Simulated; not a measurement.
# Ge5Br: one candidate of a structure search, part 2 of 3

The task: take a trial cell of Ge5Br to zero force and stress.

DFT PBE, scalar-relativistic, plane waves, PAW.

### 3 Coarse relaxation

Edit input.yaml of step 2 so:

```diff
@@ -25 +25,6 @@
   eigenvalues: true
+relax:
+  adjacent_minimum: "off"
+  f_tol: 0.04
+  max_steps: 70
+  cell: { stress_tol: 0.4 }
```

Launch:

```console
$ dft run input.yaml --threads 1 --pin off --max-ram 2560MiB --backend cpu --events-out ev --progress --plain --runs-dir out
```

Standard output:

```text
Warning: RAYON_NUM_THREADS=1 ignored (pool sized by the plan → 1); use --threads N
Engine: dft, x86_64-unknown-linux-gnu
Pseudopotentials: kind: paw
Pseudopotential: Ge, paw, valence charge 14, recommended cutoff 420 eV (normal), Ge.paw
Pseudopotential: Br, paw, valence charge 7, recommended cutoff 420 eV (normal), Br.paw
Functional definition: PBE
  parameter kappa = 0.804
  parameter beta = 0.06672455060314922
  exchange = pbe_x(kappa = kappa, mu = beta*pi^2/3)
  correlation = pbe_c(beta = beta)
Crystal: 6 atoms, lattice volume = 163.912 Å³
Basis set: ecut = 420 eV, 3237 PW (Γ), exchange–correlation on 48×48×240 points (8 copies of the dense FFT grid, shifted against one another)
Bands: 47, of which v1, the nominal top of the filled ones, is band 39 counted from 1 (38 counted from 0)
Symmetry: 12 space group operations
Space group: P-6m2 (ITA 187), of the structure as read, at distance tolerance 5.5e-5 Å
k-points: 7 of 36 (time reversal used)
Non-local potential: Ge, projectors of the file, l = 0: 2, l = 1: 2, l = 2: 3, l = 3: 1
Non-local potential: Br, projectors of the file, l = 0: 2, l = 1: 2, l = 2: 2
PAW form: soft (Blöchl's): semilocal exchange-correlation on the pseudo side does not see the compensation charge
PAW one-centre angular grid: Ge, 590 points (default); XC on 64 Gauss nodes
PAW one-centre angular grid: Br, 110 points (default); XC on 64 Gauss nodes
Initial density: superposition of atomic densities (neutral atoms: chi_scale 0, normalization atom), corrected by the library's trained network
Initial wavefunctions: pseudopotential atomic-orbital guess
Functional: x = pbe(κ = 0.804, μ = 0.2195149727645171), c = pbe(β = 0.06672455060314922)
SCF iter   1: F=—  HF=-24254.609911 eV  |F-HF|=—  |Δ(HF+E_count)|=         —  Δρ=7.58e-3  dr2=1.99e0  ethr=1.77e-3  ⟨swp⟩=7.9  Hψ=1172  notcnv=0
preconditioner: auto → Kerker (q_TF=auto, 2.405 Å⁻¹)  [metal: Δε(μ)=0.091 eV  Ē_g=20.100 eV  σ=0.100 eV  W_gap=0.48  n_scr=42 (ndim 8)  ℏωp=25.5 eV  f_vac=0.000  D(μ)=3.29/eV (n_scr^D=10)]
SCF iter   2: F=—  HF=-24254.570149 eV  |F-HF|=—  |Δ(HF+E_count)|=   3.98e-2  Δρ=4.43e-3  dr2=9.38e-1  ethr=1.77e-3  ⟨swp⟩=1.0  Hψ=385  notcnv=0
preconditioner: auto → Resta (q_TF=auto, 2.405 Å⁻¹)  ε∞=2.6  [insulator: Δε(μ)=0.208 eV  Ē_g=20.102 eV  σ=0.100 eV  W_gap=0.72  n_scr=42 (ndim 8)  ℏωp=25.5 eV  f_vac=0.000  D(μ)=3.91/eV (n_scr^D=10)  ε∞_Penn≈2.6]
SCF iter   3: F=—  HF=-24254.540846 eV  |F-HF|=—  |Δ(HF+E_count)|=   2.93e-2  Δρ=3.18e-3  dr2=2.83e-1  ethr=1.22e-3  ⟨swp⟩=2.0  Hψ=349  notcnv=0
SCF iter   4: F=—  HF=-24254.535713 eV  |F-HF|=—  |Δ(HF+E_count)|=   5.13e-3  Δρ=6.47e-4  dr2=7.63e-3  ethr=3.67e-4  ⟨swp⟩=1.0  Hψ=375  notcnv=0  defer=2
SCF iter   5: F=—  HF=-24254.535304 eV  |F-HF|=—  |Δ(HF+E_count)|=   4.09e-4  Δρ=2.47e-4  dr2=6.75e-4  ethr=9.91e-6  ⟨swp⟩=2.0  Hψ=341  notcnv=0  defer=2
SCF iter   6: F=—  HF=-24254.535253 eV  |F-HF|=—  |Δ(HF+E_count)|=   5.14e-5  Δρ=1.99e-4  dr2=4.25e-4  ethr=8.76e-7  ⟨swp⟩=2.0  Hψ=384  notcnv=0  defer=2
SCF iter   7: F=—  HF=-24254.535250 eV  |F-HF|=—  |Δ(HF+E_count)|=   2.56e-6  Δρ=6.30e-5  dr2=2.89e-5  ethr=5.52e-7  ⟨swp⟩=1.0  Hψ=310  notcnv=0  defer=2
SCF iter   8: F=—  HF=-24254.535262 eV  |F-HF|=—  |Δ(HF+E_count)|=   1.18e-5  Δρ=3.57e-5  dr2=1.73e-5  ethr=3.76e-8  ⟨swp⟩=1.1  Hψ=313  notcnv=0  defer=2
SCF iter   9: F=—  HF=-24254.535262 eV  |F-HF|=—  |Δ(HF+E_count)|=   1.23e-7  Δρ=3.33e-6  dr2=1.17e-7  ethr=2.24e-8  ⟨swp⟩=1.0  Hψ=310  notcnv=0  defer=2
SCF iter  10: F=-24254.535262 eV  HF=-24254.535262 eV  |F-HF|=2.92e-8  |Δ(HF+E_count)|=   2.33e-9  Δρ=1.28e-6  dr2=3.09e-8  ethr=1.30e-10  ⟨swp⟩=8.3  Hψ=1088  notcnv=0
SCF 1 converged in 10 iterations: F = -24254.535262 eV  dr2 = 3.09e-8
relax step   1: F+E_penalty+E_count = -24254.53526167 eV  Δ(F+E_penalty+E_count) = +0.000e0 eV  max|allowed force component| = 4.024e-2 eV/Å  Δτ_max = 0.0000 Å  P = -8.303 GPa  Ω = 163.912 Å³  (10 SCF iters, dr2 threshold 1.00e-7 eV, accepted)
Crystal: 6 atoms, lattice volume = 143.479 Å³
Basis set: ecut = 420 eV, 2849 PW (Γ), exchange–correlation on 48×48×240 points (8 copies of the dense FFT grid, shifted against one another)
Initial density: handed on by an earlier stage of this run
Initial wavefunctions: those handed on with the density
SCF iter   1: F=—  HF=-24256.904821 eV  |F-HF|=—  |Δ(HF+E_count)|=         —  Δρ=4.27e-2  dr2=6.94e1  ethr=3.10e-3  ⟨swp⟩=8.1  Hψ=1199  notcnv=0
preconditioner: auto → Kerker (q_TF=auto, 2.459 Å⁻¹)  [metal: Δε(μ)=0.030 eV  Ē_g=20.447 eV  σ=0.100 eV  W_gap=0.17  n_scr=42 (ndim 8)  ℏωp=27.2 eV  f_vac=0.000  D(μ)=8.27/eV (n_scr^D=82)]
SCF iter   2: F=—  HF=-24256.078365 eV  |F-HF|=—  |Δ(HF+E_count)|=   8.26e-1  Δρ=2.42e-2  dr2=2.56e1  ethr=3.10e-3  ⟨swp⟩=1.0  Hψ=385  notcnv=0  defer=1
SCF iter   3: F=—  HF=-24255.545713 eV  |F-HF|=—  |Δ(HF+E_count)|=   5.33e-1  Δρ=7.69e-3  dr2=2.53e0  ethr=3.10e-3  ⟨swp⟩=2.3  Hψ=388  notcnv=0  defer=1
SCF iter   4: F=—  HF=-24255.475148 eV  |F-HF|=—  |Δ(HF+E_count)|=   7.06e-2  Δρ=3.99e-3  dr2=4.22e-2  ethr=3.10e-3  ⟨swp⟩=1.7  Hψ=376  notcnv=0  defer=14
SCF iter   5: F=—  HF=-24255.468649 eV  |F-HF|=—  |Δ(HF+E_count)|=   6.50e-3  Δρ=1.80e-3  dr2=4.00e-2  ethr=5.48e-5  ⟨swp⟩=2.3  Hψ=511  notcnv=0  defer=19
SCF iter   6: F=—  HF=-24255.467922 eV  |F-HF|=—  |Δ(HF+E_count)|=   7.27e-4  Δρ=1.02e-3  dr2=1.80e-2  ethr=5.20e-5  ⟨swp⟩=1.0  Hψ=310  notcnv=0  defer=19
SCF iter   7: F=—  HF=-24255.467703 eV  |F-HF|=—  |Δ(HF+E_count)|=   2.19e-4  Δρ=3.92e-4  dr2=4.53e-4  ethr=2.34e-5  ⟨swp⟩=1.0  Hψ=310  notcnv=0  defer=19
SCF iter   8: F=—  HF=-24255.467635 eV  |F-HF|=—  |Δ(HF+E_count)|=   6.87e-5  Δρ=3.12e-4  dr2=6.97e-4  ethr=5.88e-7  ⟨swp⟩=2.0  Hψ=369  notcnv=0  defer=19
SCF iter   9: F=—  HF=-24255.467621 eV  |F-HF|=—  |Δ(HF+E_count)|=   1.32e-5  Δρ=1.71e-4  dr2=2.64e-4  ethr=5.88e-7  ⟨swp⟩=1.0  Hψ=310  notcnv=0  defer=19
SCF iter  10: F=—  HF=-24255.467615 eV  |F-HF|=—  |Δ(HF+E_count)|=   6.12e-6  Δρ=6.38e-5  dr2=4.66e-5  ethr=3.43e-7  ⟨swp⟩=1.0  Hψ=310  notcnv=0  defer=19
SCF iter  11: F=-24255.467614 eV  HF=-24255.467614 eV  |F-HF|=1.31e-7  |Δ(HF+E_count)|=   1.30e-6  Δρ=6.04e-6  dr2=1.63e-7  ethr=7.79e-10  ⟨swp⟩=9.6  Hψ=1312  notcnv=0
SCF 2 converged in 11 iterations: F = -24255.467614 eV  dr2 = 1.63e-7
relax step   2: F+E_penalty+E_count = -24255.46761374 eV  Δ(F+E_penalty+E_count) = -9.324e-1 eV  max|allowed force component| = 2.635e-2 eV/Å  Δτ_max = 0.0069 Å  P = -5.686 GPa  Ω = 143.479 Å³  energy of the carried Pulay correction = +2.648e-3 eV  (11 SCF iters, dr2 threshold 6.00e-7 eV, accepted)
Crystal: 6 atoms, lattice volume = 127.264 Å³
Basis set: ecut = 420 eV, 2475 PW (Γ), exchange–correlation on 48×48×240 points (8 copies of the dense FFT grid, shifted against one another)
SCF iter   1: F=—  HF=-24256.953952 eV  |F-HF|=—  |Δ(HF+E_count)|=         —  Δρ=3.33e-2  dr2=3.91e1  ethr=3.10e-3  ⟨swp⟩=8.0  Hψ=1225  notcnv=0
preconditioner: auto → Kerker (q_TF=auto, 2.509 Å⁻¹)  [metal: Δε(μ)=0.024 eV  Ē_g=20.829 eV  σ=0.100 eV  W_gap=0.14  n_scr=42 (ndim 8)  ℏωp=28.9 eV  f_vac=0.000  D(μ)=7.67/eV (n_scr^D=82)]
SCF iter   2: F=—  HF=-24256.405179 eV  |F-HF|=—  |Δ(HF+E_count)|=   5.49e-1  Δρ=2.01e-2  dr2=1.69e1  ethr=3.10e-3  ⟨swp⟩=1.1  Hψ=386  notcnv=0
SCF iter   3: F=—  HF=-24255.918962 eV  |F-HF|=—  |Δ(HF+E_count)|=   4.86e-1  Δρ=8.88e-3  dr2=2.52e0  ethr=3.10e-3  ⟨swp⟩=2.3  Hψ=366  notcnv=0
SCF iter   4: F=—  HF=-24255.869802 eV  |F-HF|=—  |Δ(HF+E_count)|=   4.92e-2  Δρ=5.55e-3  dr2=1.93e-1  ethr=3.10e-3  ⟨swp⟩=1.7  Hψ=391  notcnv=0  defer=19
SCF iter   5: F=—  HF=-24255.857507 eV  |F-HF|=—  |Δ(HF+E_count)|=   1.23e-2  Δρ=1.52e-3  dr2=2.91e-2  ethr=2.51e-4  ⟨swp⟩=1.7  Hψ=335  notcnv=0  defer=22
SCF iter   6: F=—  HF=-24255.856666 eV  |F-HF|=—  |Δ(HF+E_count)|=   8.40e-4  Δρ=1.16e-3  dr2=2.56e-2  ethr=3.78e-5  ⟨swp⟩=1.4  Hψ=310  notcnv=0  defer=22
SCF iter   7: F=—  HF=-24255.856188 eV  |F-HF|=—  |Δ(HF+E_count)|=   4.79e-4  Δρ=3.18e-4  dr2=4.14e-4  ethr=3.33e-5  ⟨swp⟩=1.0  Hψ=307  notcnv=0  defer=22
SCF iter   8: F=—  HF=-24255.856082 eV  |F-HF|=—  |Δ(HF+E_count)|=   1.05e-4  Δρ=1.67e-4  dr2=3.04e-4  ethr=5.38e-7  ⟨swp⟩=2.0  Hψ=560  notcnv=0  defer=22
SCF iter   9: F=—  HF=-24255.856074 eV  |F-HF|=—  |Δ(HF+E_count)|=   8.67e-6  Δρ=3.75e-5  dr2=8.25e-6  ethr=3.94e-7  ⟨swp⟩=1.0  Hψ=307  notcnv=0  defer=22
SCF iter  10: F=—  HF=-24255.856073 eV  |F-HF|=—  |Δ(HF+E_count)|=   5.58e-7  Δρ=2.52e-5  dr2=8.70e-6  ethr=1.07e-8  ⟨swp⟩=2.7  Hψ=561  notcnv=0  defer=22
SCF iter  11: F=—  HF=-24255.856073 eV  |F-HF|=—  |Δ(HF+E_count)|=   1.75e-7  Δρ=1.24e-5  dr2=2.05e-6  ethr=1.07e-8  ⟨swp⟩=1.0  Hψ=307  notcnv=0  defer=22
SCF iter  12: F=-24255.856073 eV  HF=-24255.856073 eV  |F-HF|=9.05e-8  |Δ(HF+E_count)|=   5.34e-8  Δρ=2.67e-6  dr2=9.02e-8  ethr=7.79e-10  ⟨swp⟩=9.9  Hψ=997  notcnv=0
SCF 3 converged in 12 iterations: F = -24255.856073 eV  dr2 = 9.02e-8
relax step   3: F+E_penalty+E_count = -24255.85607295 eV  Δ(F+E_penalty+E_count) = -3.885e-1 eV  max|allowed force component| = 1.198e-1 eV/Å  Δτ_max = 0.0176 Å  P = -0.754 GPa  Ω = 127.264 Å³  energy of the carried Pulay correction = +5.015e-3 eV  (12 SCF iters, dr2 threshold 6.00e-7 eV, accepted)
[... from here on, the SCF cycles and remarks between the steps are left out ...]
relax step   4: F+E_penalty+E_count = -24255.96554149 eV  Δ(F+E_penalty+E_count) = -1.095e-1 eV  max|allowed force component| = 5.952e-2 eV/Å  Δτ_max = 0.0810 Å  P = +1.810 GPa  Ω = 121.806 Å³  energy of the carried Pulay correction = +5.873e-3 eV  (10 SCF iters, dr2 threshold 6.00e-7 eV, accepted)
relax step   5: F+E_penalty+E_count = -24256.18850105 eV  Δ(F+E_penalty+E_count) = -2.230e-1 eV  max|allowed force component| = 4.021e-1 eV/Å  Δτ_max = 0.0223 Å  P = +2.537 GPa  Ω = 120.939 Å³  energy of the carried Pulay correction = +6.012e-3 eV  (7 SCF iters, dr2 threshold 6.00e-7 eV, accepted)
relax step   6: F+E_penalty+E_count = -24256.53726773 eV  Δ(F+E_penalty+E_count) = -3.488e-1 eV  max|allowed force component| = 3.053e-1 eV/Å  Δτ_max = 0.1599 Å  P = +1.853 GPa  Ω = 123.425 Å³  energy of the carried Pulay correction = +5.615e-3 eV  (7 SCF iters, dr2 threshold 6.00e-7 eV, accepted)
relax step   7: F+E_penalty+E_count = -24256.62168736 eV  Δ(F+E_penalty+E_count) = -8.442e-2 eV  max|allowed force component| = 3.364e-1 eV/Å  Δτ_max = 0.1270 Å  P = +3.150 GPa  Ω = 123.911 Å³  energy of the carried Pulay correction = +5.538e-3 eV  (6 SCF iters, dr2 threshold 6.00e-7 eV, accepted)
relax step   8: F+E_penalty+E_count = -24256.66460469 eV  Δ(F+E_penalty+E_count) = -4.292e-2 eV  max|allowed force component| = 2.431e-1 eV/Å  Δτ_max = 0.1232 Å  P = -2.199 GPa  Ω = 136.439 Å³  energy of the carried Pulay correction = +3.644e-3 eV  (8 SCF iters, dr2 threshold 6.00e-7 eV, accepted)
relax step   9: F+E_penalty+E_count = -24256.73752102 eV  Δ(F+E_penalty+E_count) = -7.292e-2 eV  max|allowed force component| = 2.475e-2 eV/Å  Δτ_max = 0.1114 Å  P = +0.185 GPa  Ω = 128.754 Å³  energy of the carried Pulay correction = +4.787e-3 eV  (7 SCF iters, dr2 threshold 6.00e-7 eV, accepted)
relax step  10: F+E_penalty+E_count = -24256.73926828 eV  Δ(F+E_penalty+E_count) = -1.747e-3 eV  max|allowed force component| = 1.444e-2 eV/Å  Δτ_max = 0.0131 Å  P = +0.035 GPa  Ω = 129.533 Å³  energy of the carried Pulay correction = +4.668e-3 eV  (6 SCF iters, dr2 threshold 5.99e-7 eV, accepted)
Basis set: ecut = 420 eV, 2519 PW (Γ), exchange–correlation on 48×48×180 points (8 copies of the dense FFT grid, shifted against one another)
Initial wavefunctions: pseudopotential atomic-orbital guess (no wavefunctions were taken with the density)
iter 1 solved again at ethr=1.72e-7 eV; its pass at ethr=3.10e-3 eV (dr2=1.33e-4 eV) is discarded
SCF iter   1: F=—  HF=-24256.722941 eV  |F-HF|=—  |Δ(HF+E_count)|=         —  Δρ=1.21e-3  dr2=4.54e-5  ethr=1.72e-7  ⟨swp⟩=3.3  Hψ=1973  notcnv=0
preconditioner: auto → Resta (q_TF=auto, 2.502 Å⁻¹)  ε∞=2.9  [insulator: Δε(μ)=0.279 eV  Ē_g=20.892 eV  σ=0.100 eV  W_gap=0.95  n_scr=38 (ndim 8)  ℏωp=28.6 eV  f_vac=0.000  D(μ)=0.44/eV (n_scr^D=2)  ε∞_Penn≈2.9]
SCF iter   2: F=—  HF=-24256.733513 eV  |F-HF|=—  |Δ(HF+E_count)|=   1.06e-2  Δρ=6.13e-4  dr2=1.32e-5  ethr=5.89e-8  ⟨swp⟩=2.0  Hψ=590  notcnv=0
SCF iter   3: F=—  HF=-24256.736944 eV  |F-HF|=—  |Δ(HF+E_count)|=   3.43e-3  Δρ=1.16e-4  dr2=6.00e-7  ethr=1.71e-8  ⟨swp⟩=2.7  Hψ=538  notcnv=0
SCF iter   4: F=—  HF=-24256.737072 eV  |F-HF|=—  |Δ(HF+E_count)|=   1.28e-4  Δρ=5.90e-6  dr2=2.80e-8  ethr=7.79e-10  ⟨swp⟩=2.0  Hψ=591  notcnv=0
SCF iter   5: F=—  HF=-24256.737073 eV  |F-HF|=—  |Δ(HF+E_count)|=   9.72e-8  Δρ=1.67e-6  dr2=4.03e-9  ethr=3.63e-11  ⟨swp⟩=2.0  Hψ=589  notcnv=0
SCF iter   6: F=-24256.737073 eV  HF=-24256.737073 eV  |F-HF|=3.09e-10  |Δ(HF+E_count)|=   6.31e-9  Δρ=4.77e-7  dr2=5.02e-10  ethr=4.99e-12  ⟨swp⟩=4.4  Hψ=1030  notcnv=0
SCF 11 converged in 6 iterations: F = -24256.737073 eV  dr2 = 5.02e-10
relax step  11: F+E_penalty+E_count = -24256.73707257 eV  Δ(F+E_penalty+E_count) = +2.196e-3 eV  max|allowed force component| = 1.448e-2 eV/Å  Δτ_max = 0.0000 Å  P = +0.038 GPa  Ω = 129.533 Å³  stress off target by 3.75e-1 GPa  SCF on the basis re-selected at this cell (its energy is not comparable with the rows above)  (6 SCF iters)
basis re-selected at this cell: Δ(F+E_penalty+E_count) = +2.196e-3 eV, ΔP = +0.003 GPa vs the last step (what re-selecting the basis moved, of the pressure what is left beyond the Pulay correction that the steps carried, after the strain that the cell walked since its last selection, with what the two solves' SCF thresholds leave and, on support functions, any second-order correction that the steps lacked; it is no measure of the basis error at this ecutwfc). The dense FFT grid was sized anew with the basis: this SCF ran on 24×24×90 points, the steps before it on 24×24×120, so part of this shift can come from that change (see relax.cell in the input reference). This SCF's stress stands 3.75e-1 GPa from its target on what of the cell is left free (relax.cell.stress_tol is 4.00e-1 GPa) and its largest allowed force component is 1.45e-2 eV/Å (relax.f_tol is 4.00e-2 eV/Å): within both
SCF converged after 6 iterations
Free energy (F): -24256.737073 eV
Harris-Foulkes:  -24256.737073 eV  (|F-HF|=3.09e-10)
Internal energy: -24256.734911 eV  (E = F + TS)
E sigma→0 (E₀):  -24256.735992 eV
Entropy (-TS):   -0.002162 eV (-0.360 meV/atom)
Fermi energy:    8.562366 eV
--- Per-component energies (eV) ---
  E_band       = -700.623318
  E_kinetic    = 679.897111
  E_local      = -12852.291579  (includes V_loc(G=0)·N_el)
  E_nonlocal   = 2143.730344
  E_hartree    = 5644.573678
  E_xc         = -639.748420
  E_vxc        = -422.493657  (∫ρ·V_xc dr)
  E_paw        = -12325.660983  (= ΣΔE_a)
  E_vpaw       = -1538.614807  (= ΣTr[D̂ρ^β])
  E_aug_tail   = 0.001570  (compensation charges beyond the density's cutoff)
  E_ewald      = -6907.236631
  E_smearing   = -0.002162  (= −TS)
  E_closure    = 0.000000  (closes the sum)
  Σ components = -24256.737073   (vs F -24256.737073, Δ=0.00e0)
--- Forces (eV/Å), atoms counted from 1 ---
  atom   1  Ge    -0.00000000    -0.00000000     0.00637371
  atom   2  Ge     0.00000000     0.00000000     0.01448418
  atom   3  Ge    -0.00000000    -0.00000000     0.00000000
  atom   4  Ge     0.00000000     0.00000000    -0.01448418
  atom   5  Ge    -0.00000000    -0.00000000    -0.00637371
  atom   6  Br    -0.00000000    -0.00000000     0.00000000
  max |Σ_I F_I| component: 3.38e-16 eV/Å
--- Stress (GPa, compression-positive) ---
       -0.131043       0.000000       0.000000
        0.000000      -0.131043       0.000000
        0.000000       0.000000       0.375376
  P = ⅓ Tr σ = 0.0378 GPa (0.378 kbar)
--- Band table (eV; the first three rows and the last of 7) ---
  k-point 0: bands = ["-15.9405", "-15.9405", "-15.9261", "-15.9261", "-15.9186", "-15.9097", "-15.9097", "-15.9085", "-15.9085", "-15.9043", "-15.9026", "-15.8957", "-15.8957", "-15.8946", "-15.8946", "-15.6687", "-15.6687", "-15.6611", "-15.6611", "-15.6216", "-15.6216", "-15.6173", "-15.6173", "-15.6151", "-15.6151", "-7.0378", "-3.3703", "-2.6763", "-0.8272", "0.6289", "3.9955", "4.7776", "7.6068", "7.6068", "9.2358", "10.1340", "11.1982", "11.1982", "11.8493", "11.8493", "12.9787", "12.9787", "13.8524", "13.8877", "13.8877", "14.0231", "14.0231"]
  k-point 1: bands = ["-15.9404", "-15.9344", "-15.9268", "-15.9265", "-15.9165", "-15.9111", "-15.9092", "-15.9076", "-15.9068", "-15.9007", "-15.8998", "-15.8960", "-15.8953", "-15.8921", "-15.8913", "-15.6692", "-15.6645", "-15.6641", "-15.6579", "-15.6236", "-15.6215", "-15.6186", "-15.6185", "-15.6175", "-15.6142", "-6.8379", "-2.9452", "-2.2490", "-0.4490", "1.0175", "3.9549", "5.0898", "6.4851", "7.3061", "8.1003", "8.2496", "10.1779", "10.1963", "10.2155", "10.9131", "11.4137", "11.8688", "12.4343", "12.7812", "13.8546", "14.1907", "14.9952"]
  k-point 2: bands = ["-15.9418", "-15.9291", "-15.9277", "-15.9220", "-15.9131", "-15.9116", "-15.9084", "-15.9059", "-15.9053", "-15.9026", "-15.9007", "-15.8902", "-15.8901", "-15.8825", "-15.8822", "-15.6711", "-15.6699", "-15.6545", "-15.6512", "-15.6361", "-15.6329", "-15.6216", "-15.6127", "-15.6125", "-15.6107", "-6.3861", "-1.7120", "-1.0137", "0.5446", "2.0085", "2.9488", "4.5226", "4.7445", "6.3182", "6.7876", "6.8057", "7.1771", "8.1359", "9.0961", "9.8127", "10.6141", "10.8764", "11.6093", "11.8444", "12.7376", "13.2140", "14.0351"]
  k-point 6: bands = ["-15.9397", "-15.9267", "-15.9238", "-15.9222", "-15.9132", "-15.9072", "-15.9068", "-15.9036", "-15.9028", "-15.8923", "-15.8914", "-15.8887", "-15.8883", "-15.8874", "-15.8874", "-15.6620", "-15.6592", "-15.6587", "-15.6581", "-15.6418", "-15.6415", "-15.6285", "-15.6119", "-15.6084", "-15.6064", "-5.9997", "0.7883", "1.0107", "1.5103", "1.5434", "1.7127", "4.2491", "4.7462", "4.7708", "5.1281", "5.4277", "5.6926", "5.9194", "7.7983", "8.3816", "9.2298", "9.3565", "10.2294", "10.3068", "12.1626", "14.3003", "14.7585"]
--- Relaxed structure (10 steps of the walk, 10 accepted, 1 SCFs on fresh bases) ---
  F+E_penalty+E_count = -24256.73707257 eV   max|allowed force component| = 1.448e-2 eV/Å   (the final SCF, on the basis selected at the relaxed cell)
  cell:  # Å, volume = 129.5332 Å³
    - [3.478497016139248, 3.0012291405249643e-9, 0.0]
    - [-1.739248510668765, 3.012466781464343, 0.0]
    - [0.0, 0.0, 12.361383834783947]
  atoms:
    - { symbol: Ge, position: [0.6666666666666666, 0.3333333333333333, 0.8161778020074116] }
    - { symbol: Ge, position: [-9.25185860747469e-18, -1.850371700815423e-17, 0.6612755129132418] }
    - { symbol: Ge, position: [0.6666666666666666, 0.3333333333333333, 0.49999999999999994] }
    - { symbol: Ge, position: [-9.25185860747469e-18, -1.850371700815423e-17, 0.3387244870867579] }
    - { symbol: Ge, position: [0.6666666666666666, 0.3333333333333333, 0.18382219799258825] }
    - { symbol: Br, position: [-9.251858607474687e-18, -1.8503717008154222e-17, 1.1391065871954394e-35] }
```

It took 75 s on 1 thread of Intel Xeon Platinum 8259CL at 2.50GHz (Skylake/Cascade Lake), shared host; peak memory 0.44 GiB.

The steps of the relaxation:

| step | energy from step 1 (eV/cell) | largest force component (eV/Å) | pressure (GPa) | volume (Å³) |
| --- | --- | --- | --- | --- |
| 1 | 0.0000 | 0.0402 | -8.30 | 163.91 |
| 2 | -0.9324 | 0.0263 | -5.69 | 143.48 |
| 3 | -1.3208 | 0.1198 | -0.75 | 127.26 |
| 4 | -1.4303 | 0.0595 | 1.81 | 121.81 |
| 5 | -1.6532 | 0.4021 | 2.54 | 120.94 |
| 6 | -2.0020 | 0.3053 | 1.85 | 123.42 |
| 7 | -2.0864 | 0.3364 | 3.15 | 123.91 |
| 8 | -2.1293 | 0.2431 | -2.20 | 136.44 |
| 9 | -2.2023 | 0.0248 | 0.18 | 128.75 |
| 10 | -2.2040 | 0.0144 | 0.04 | 129.53 |
| 11 | -2.2018 | 0.0145 | 0.04 | 129.53 |

Step 1 is the start. Step 11 repeats the geometry before it on a plane-wave basis chosen anew for that cell, so its energy need not be comparable with the rows above.

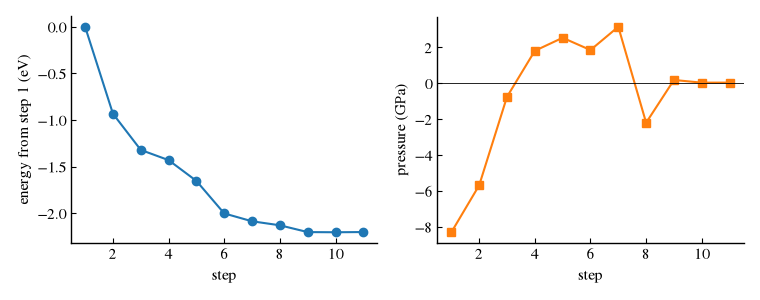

Energy and pressure along the relaxation.

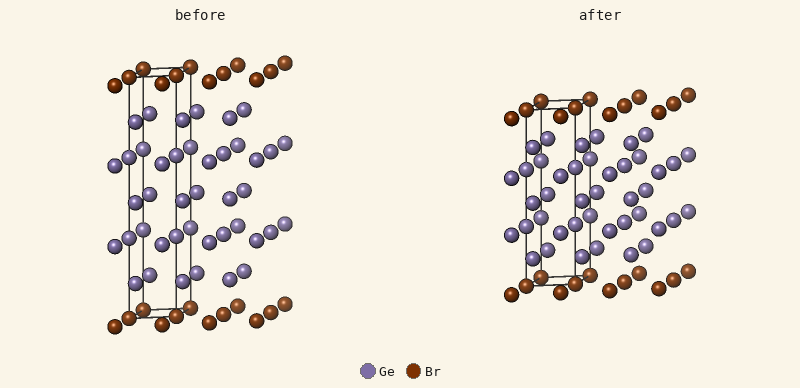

The structure before (left) and after (right) the relaxation, drawn at the same scale.

|  | before | after | change |
| --- | --- | --- | --- |
| a (Å) | 3.346 | 3.478 | +4.0 % |
| b (Å) | 3.346 | 3.478 | +4.0 % |
| c (Å) | 16.907 | 12.361 | -26.9 % |
| volume (Å³/atom) | 27.32 | 21.59 | -21.0 % |
| shortest distance (Å) | 3.346 | 2.775 | -17.1 % |
| space group (0.01 Å) | P-6m2 | P-6m2 | same |

The run keeps the 12 symmetry operations of the start, so it could not have lowered the symmetry.

[end of part 2 of 3]
